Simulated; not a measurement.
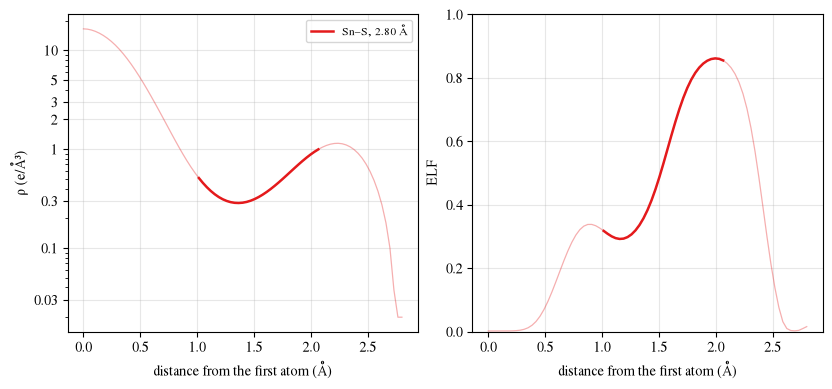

Figure 1: SnS. Valence pseudo-density and ELF along straight lines between neighbouring atoms. Thin, pale parts lie inside the atomic spheres.

Space group I4/mmm; changed on purpose from its base cell (mode 6 frozen in at +0.000 Å, equal normal strain along x and y -0.0133).

These are results of an electronic-structure code, DFT PBEsol+D3(BJ), scalar-relativistic, plane waves, PAW, not measurements.

The density is the valence pseudo-density of a PAW calculation; it isn't the true density close to the nuclei.

What can be read from the curves?

Sn–S (2.80 Å): the density is about 0.29 e/Å³ at the midpoint; the ELF peaks at about 0.85 in the valence shell of S, 0.8 Å from its nucleus, and drops to about 0.30 between the two atoms.

Run time: the PBEsol+D3(BJ) single point behind this (2 atoms in its input) took 5.1 s of wall time on one thread of Arm Neoverse N1, with a peak memory of 0.32 GiB. The host was shared, and the program was a development build.
